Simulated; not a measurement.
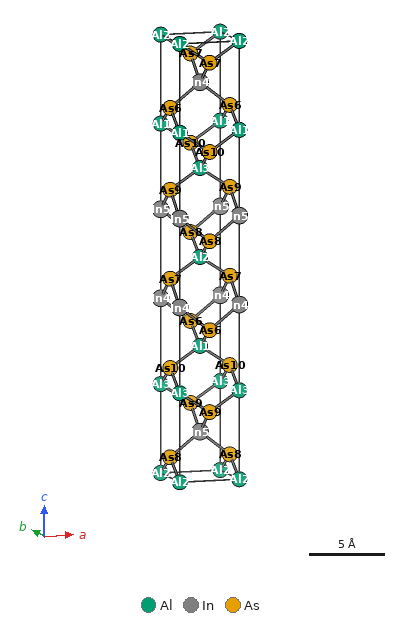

**Figure 1.** The input geometry (ball-and-stick view of the cell 2 times as large as that of the calculation, set on its symmetry axes, seen slightly off an axis; atoms are numbered from 1 in the order of the input). An atom can appear more than once, as a periodic image.

**Run report: Al3In2As5, single-point calculation**

- system: Al3In2As5 (I-4m2, 10 atoms in the cell)
- method: DFT, PBE, plane waves, PAW, no spin polarisation

The structure was made by a generator, so it may or may not be a known phase. Figures and captions count atoms from 1; the log counts them from 0 in places.

### Input file
```yaml
crystal:
  lattice:
    - [-2.0853348173, 2.0853348173, 14.791951171]
    - [2.0853348173, -2.0853348173, 14.791951171]
    - [2.0853348173, 2.0853348173, -14.791951171]
  atoms:
    - { symbol: Al, position: [0.7971105363, 0.7971105363, 0.0] }
    - { symbol: Al, position: [0.0, 0.0, 0.0] }
    - { symbol: Al, position: [0.2028894637, 0.2028894637, 0.0] }
    - { symbol: In, position: [0.3985176891, 0.3985176891, 0.0] }
    - { symbol: In, position: [0.6014823109, 0.6014823109, 0.0] }
    - { symbol: As, position: [0.3434133288, 0.8434133288, 0.5] }
    - { symbol: As, position: [0.9536542344, 0.4536542344, 0.5] }
    - { symbol: As, position: [0.5463457656, 0.0463457656, 0.5] }
    - { symbol: As, position: [0.1565866712, 0.6565866712, 0.5] }
    - { symbol: As, position: [0.75, 0.25, 0.5] }
basis:
  ecutwfc: 420
  ecutrho_ratio: 9
kpoints:
  mp_grid: { grid: [10, 10, 10] }
hamiltonian:
  xc: pbe
scf:
  occupations: { method: gaussian, width: 0.02 }
  mixing: { algorithm: broyden, beta: 0.3 }
  lower_state_search: light
output:
  forces: true
  eigenvalues: true
  stress: true
```

Machine: 4 threads of Intel Xeon @ 2.50GHz (Skylake/Cascade Lake), 189 GiB of memory available, shared host.

Launched with:
```bash
dft run input.yaml --threads 4 --pin off --max-ram 8192MiB --backend cpu --events-out ev --progress --plain --runs-dir out
```

### Log
```
basis.fft_grid_basis auto: the FFT boxes are laid along the combinations [[1, 0, 1], [0, 1, 1], [0, 0, 1]] of the cell's own vectors, 4.171, 4.171 and 15.083 Å long. The dense box has 45×45×160 points. Along the cell's own vectors, as sized, it would have 160×160×160, 12.64 times as many. Of the 8 symmetry operations that the crystal satisfies within crystal.symmetry.tolerance (time reversal apart; of a slab, those that keep its plane) the dense box along the cell's own vectors carries 8, and the one as laid loses 6 of those. basis.fft_grid_basis: typed keeps the cell's own vectors: state it where this run's energies or levels are differenced outside the engine with another run's, or held beside a run that keeps those vectors.
Engine: dft, x86_64-unknown-linux-gnu
Pseudopotentials: kind: paw
Pseudopotential: Al, paw, valence charge 3, recommended cutoff 420 eV (normal), Al.paw
Pseudopotential: In, paw, valence charge 13, recommended cutoff 420 eV (normal), In.paw
Pseudopotential: As, paw, valence charge 15, recommended cutoff 420 eV (normal), As.paw
Functional definition: PBE
  parameter kappa = 0.804
  parameter beta = 0.06672455060314922
  exchange = pbe_x(kappa = kappa, mu = beta*pi^2/3)
  correlation = pbe_c(beta = beta)
Crystal: 10 atoms, lattice volume = 257.298 Å³
Basis set: ecut = 420 eV, 4973 PW (Γ), FFT grids on a1+a3, a2+a3, a3, exchange–correlation on 90×90×320 points (8 copies of the dense FFT grid, shifted against one another)
Bands: 66, of which v1, the nominal top of the filled ones, is band 55 counted from 1 (54 counted from 0)
Symmetry: 8 space group operations
Space group: I-4m2 (ITA 119), of the structure as read, at distance tolerance 6.4e-5 Å
k-points: 102 of 1000 (time reversal used)
Non-local potential: Al, projectors of the file, l = 0: 2, l = 1: 2, l = 2: 1
Non-local potential: In, projectors of the file, l = 0: 2, l = 1: 2, l = 2: 2, l = 3: 2
Non-local potential: As, projectors of the file, l = 0: 2, l = 1: 2, l = 2: 3, l = 3: 1
PAW form: soft (Blöchl's): semilocal exchange-correlation on the pseudo side does not see the compensation charge
PAW one-centre angular grid: Al, 110 points (default); XC on 64 Gauss nodes
PAW one-centre angular grid: In, 590 points (default); XC on 64 Gauss nodes
PAW one-centre angular grid: As, 590 points (default); XC on 64 Gauss nodes
Initial density: superposition of atomic densities (neutral atoms: chi_scale 0, normalization atom), corrected by the library's trained network
Initial wavefunctions: pseudopotential atomic-orbital guess
Functional: x = pbe(κ = 0.804, μ = 0.2195149727645171), c = pbe(β = 0.06672455060314922)
SCF iter   1: F=—  HF=-37092.634950 eV  |F-HF|=—  |Δ(HF+E_count)|=         —  Δρ=1.97e-3  dr2=1.94e-2  ethr=1.77e-3  ⟨swp⟩=7.0  Hψ=26489  notcnv=0  defer=6
preconditioner: auto → Resta (q_TF=auto, 2.368 Å⁻¹)  ε∞=3.5  [insulator: Δε(μ)=0.673 eV  Ē_g=11.305 eV  σ=0.020 eV  W_gap=1.00  n_scr=62 (ndim 8)  ℏωp=17.9 eV  f_vac=0.043  D(μ)=0.00/eV (n_scr^D=0)  ε∞_Penn≈3.5]
SCF iter   2: F=—  HF=-37092.628548 eV  |F-HF|=—  |Δ(HF+E_count)|=   6.40e-3  Δρ=1.34e-3  dr2=9.11e-3  ethr=1.77e-5  ⟨swp⟩=2.1  Hψ=11192  notcnv=0  defer=450  κ⁻¹=1.0e0(r=1)
SCF iter   3: F=—  HF=-37092.626699 eV  |F-HF|=—  |Δ(HF+E_count)|=   1.85e-3  Δρ=4.82e-4  dr2=1.03e-3  ethr=8.28e-6  ⟨swp⟩=2.0  Hψ=8811  notcnv=0  defer=258  κ⁻¹=1.0e-1(r=2)
automatic band count: iteration 3 solves 64 bands in place of 66: the levels show a gap, and the empty bands left out lie too high to hold charge; the band table lists the bands solved (type scf.n_extra_bands for more)
SCF iter   4: F=—  HF=-37092.626631 eV  |F-HF|=—  |Δ(HF+E_count)|=   6.79e-5  Δρ=2.83e-4  dr2=3.05e-4  ethr=9.40e-7  ⟨swp⟩=2.7  Hψ=10660  notcnv=0  defer=258  κ⁻¹=7.0e-3(r=3)
SCF iter   5: F=—  HF=-37092.626739 eV  |F-HF|=—  |Δ(HF+E_count)|=   1.08e-4  Δρ=1.13e-4  dr2=3.53e-5  ethr=2.77e-7  ⟨swp⟩=2.0  Hψ=11842  notcnv=0  defer=258  κ⁻¹=5.9e-4(r=4)
SCF iter   6: F=—  HF=-37092.626693 eV  |F-HF|=—  |Δ(HF+E_count)|=   4.67e-5  Δρ=4.79e-5  dr2=4.50e-6  ethr=3.21e-8  ⟨swp⟩=2.0  Hψ=11842  notcnv=0  defer=258  κ⁻¹=3.0e-5(r=5)
SCF iter   7: F=—  HF=-37092.626701 eV  |F-HF|=—  |Δ(HF+E_count)|=   8.89e-6  Δρ=2.14e-5  dr2=7.60e-7  ethr=4.09e-9  ⟨swp⟩=2.0  Hψ=11842  notcnv=0  defer=258  κ⁻¹=4.9e-6(r=6)
SCF iter   8: F=—  HF=-37092.626701 eV  |F-HF|=—  |Δ(HF+E_count)|=   5.94e-7  Δρ=1.40e-5  dr2=2.84e-7  ethr=6.91e-10  ⟨swp⟩=2.0  Hψ=11842  notcnv=0  defer=258  κ⁻¹=1.5e-6(r=7)
SCF iter   9: F=—  HF=-37092.626701 eV  |F-HF|=—  |Δ(HF+E_count)|=   1.94e-7  Δρ=6.32e-6  dr2=8.36e-8  ethr=9.09e-11  ⟨swp⟩=7.5  Hψ=28458  notcnv=0  κ⁻¹=4.5e-8(r=8)
SCF iter  10: F=-37092.626701 eV  HF=-37092.626701 eV  |F-HF|=4.33e-9  |Δ(HF+E_count)|=   2.86e-7  Δρ=1.37e-6  dr2=2.52e-9  ethr=7.60e-11  ⟨swp⟩=4.0  Hψ=23797  notcnv=0
SCF 1 converged in 10 iterations: F = -37092.626701 eV  dr2 = 2.52e-9
  greatest PAW one-centre occupation: 0.999 electrons in one spin orbital (limit 2), on the As atom at site 7 (counted from 0), in its partial waves of l = 2
```

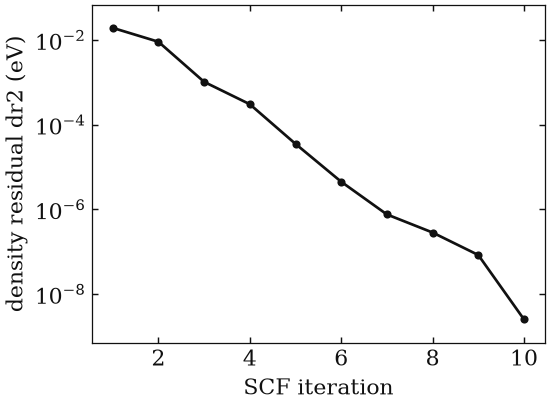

**Figure 2.** Convergence of the self-consistent field: density residual dr2 against the SCF iteration. The residual falls at every step.

```
SCF converged after 10 iterations
Stability not checked: this state was not tested for a lower state beside it, because the mixer in use, unlike msr1, does not test its closes by its own steps (another_mixer; see scf.mixing.algorithm and scf.lower_state_search)
Free energy (F): -37092.626701 eV
Harris-Foulkes:  -37092.626701 eV  (|F-HF|=4.33e-9)
Internal energy: -37092.626701 eV  (E = F + TS)
E sigma→0 (E₀):  -37092.626701 eV
Fermi energy:    6.935004 eV
--- Per-component energies (eV) ---
  E_band       = -1477.191965
  E_kinetic    = 1068.048684
  E_local      = -13461.228005  (includes V_loc(G=0)·N_el)
  E_nonlocal   = -2586.980481
  E_hartree    = 6821.997729
  E_xc         = -943.578854
  E_vxc        = -678.893477  (∫ρ·V_xc dr)
  E_paw        = -18890.571346  (= ΣΔE_a)
  E_vpaw       = 537.865751  (= ΣTr[D̂ρ^β])
  E_aug_tail   = -0.000006  (compensation charges beyond the density's cutoff)
  E_ewald      = -9100.314422
  E_smearing   = -0.000000  (= −TS)
  E_closure    = 0.000000  (closes the sum)
  Σ components = -37092.626701   (vs F -37092.626701, Δ=0.00e0)
--- Forces (eV/Å), atoms counted from 1 ---
  atom   1  Al    -0.00000000     0.00000000    -0.00235134
  atom   2  Al    -0.00000000    -0.00000000    -0.00000000
  atom   3  Al    -0.00000000     0.00000000     0.00235134
  atom   4  In    -0.00000000     0.00000000     0.00022402
  atom   5  In    -0.00000000     0.00000000    -0.00022402
  atom   6  As     0.00000000     0.00000000    -0.00109306
  atom   7  As     0.00000000    -0.00000000     0.00115659
  atom   8  As     0.00000000    -0.00000000    -0.00115659
  atom   9  As     0.00000000     0.00000000     0.00109306
  atom  10  As     0.00000000    -0.00000000     0.00000000
  max |Σ_I F_I| component: 2.91e-16 eV/Å
--- Stress (GPa, compression-positive) ---
       -0.003029      -0.000000       0.000000
       -0.000000      -0.003029      -0.000000
        0.000000      -0.000000      -0.002371
  P = ⅓ Tr σ = -0.0028 GPa (-0.028 kbar)
--- Band table (eV; the first three rows and the last of 102) ---
  k-point 0: bands = ["-28.1030", "-28.1030", "-28.1023", "-28.1023", "-28.0992", "-28.0992", "-28.0985", "-28.0984", "-28.0865", "-28.0865", "-28.0856", "-28.0856", "-28.0827", "-28.0827", "-28.0820", "-28.0815", "-28.0809", "-28.0809", "-28.0800", "-28.0799", "-28.0406", "-28.0343", "-28.0343", "-28.0311", "-28.0257", "-7.6518", "-7.6483", "-7.5156", "-7.5156", "-7.5153", "-7.5153", "-7.4554", "-7.4537", "-7.4434", "-7.4434", "-5.0835", "-4.6432", "-4.5525", "-3.5278", "-3.5149", "1.3966", "1.5619", "3.6224", "4.0368", "4.3640", "4.3640", "4.5553", "4.5553", "5.3381", "5.3381", "5.8239", "5.8239", "6.3563", "6.5924", "6.5924", "7.2772", "8.1022", "8.4145", "8.7729", "9.0038", "9.3011", "9.6087", "9.7490", "9.7902"]
  k-point 1: bands = ["-28.1030", "-28.1030", "-28.1023", "-28.1022", "-28.0991", "-28.0991", "-28.0984", "-28.0984", "-28.0865", "-28.0865", "-28.0857", "-28.0856", "-28.0827", "-28.0827", "-28.0820", "-28.0816", "-28.0808", "-28.0808", "-28.0799", "-28.0799", "-28.0405", "-28.0343", "-28.0343", "-28.0311", "-28.0257", "-7.6440", "-7.6406", "-7.5266", "-7.5265", "-7.5184", "-7.5179", "-7.4525", "-7.4509", "-7.4467", "-7.4467", "-4.9583", "-4.5366", "-4.4434", "-3.4937", "-3.4716", "1.3898", "1.5477", "3.1797", "3.4981", "4.1069", "4.1720", "4.3585", "4.3869", "5.1174", "5.1767", "5.3955", "5.8271", "5.9991", "6.1315", "6.2886", "8.5076", "8.7220", "8.9630", "9.3236", "9.5112", "9.5643", "9.8225", "9.8524", "10.1905"]
  k-point 2: bands = ["-28.1030", "-28.1030", "-28.1025", "-28.1021", "-28.0989", "-28.0989", "-28.0982", "-28.0982", "-28.0866", "-28.0866", "-28.0860", "-28.0855", "-28.0828", "-28.0828", "-28.0820", "-28.0817", "-28.0806", "-28.0806", "-28.0797", "-28.0797", "-28.0401", "-28.0344", "-28.0343", "-28.0312", "-28.0256", "-7.6275", "-7.6241", "-7.5537", "-7.5536", "-7.5197", "-7.5192", "-7.4559", "-7.4559", "-7.4453", "-7.4439", "-4.6023", "-4.2390", "-4.1408", "-3.4133", "-3.3686", "1.3666", "1.4860", "2.4515", "2.6691", "3.5699", "3.5707", "3.8461", "4.2485", "4.3068", "4.5614", "4.6738", "5.5297", "5.6557", "5.8405", "6.1257", "9.2335", "9.3062", "9.4738", "9.8933", "10.1342", "10.2950", "10.7094", "10.8650", "11.0202"]
  k-point 101: bands = ["-28.1030", "-28.1030", "-28.1023", "-28.1023", "-28.0992", "-28.0992", "-28.0985", "-28.0984", "-28.0865", "-28.0865", "-28.0856", "-28.0856", "-28.0827", "-28.0827", "-28.0820", "-28.0815", "-28.0809", "-28.0809", "-28.0800", "-28.0799", "-28.0406", "-28.0343", "-28.0343", "-28.0311", "-28.0257", "-7.6515", "-7.6486", "-7.5156", "-7.5156", "-7.5153", "-7.5153", "-7.4553", "-7.4539", "-7.4434", "-7.4434", "-4.9836", "-4.9320", "-4.0921", "-4.0456", "-3.2600", "1.0708", "2.2407", "2.7774", "4.3080", "4.3080", "4.7193", "4.7193", "5.0809", "5.0809", "5.1870", "5.2801", "6.2080", "6.2080", "6.3403", "6.3403", "8.0114", "8.3538", "8.3878", "8.6224", "8.8479", "8.8989", "9.4529", "9.8306", "10.2029"]
```

### Key numbers

| quantity | value |
| --- | --- |
| outcome | converged |
| space group (tolerance 0.01 Å) | I-4m2 (119) |
| electrons treated | 110 |
| free energy | −37092.6267 eV |
| Fermi energy | 6.935 eV |
| gap on the k-point mesh | 0.68 eV |
| pressure | 0.00 GPa |
| largest force (length of the vector) | 0.002 eV/Å |
| wall time | 89 s (CPU time 5.7 min) |
| peak memory | 1.7 GiB |

### Remarks

Settings chosen away from the usual ones: scf.mixing.algorithm set to broyden; scf.mixing.beta set to 0.3; basis.ecutrho_ratio set to 9; scf.lower_state_search set to light.
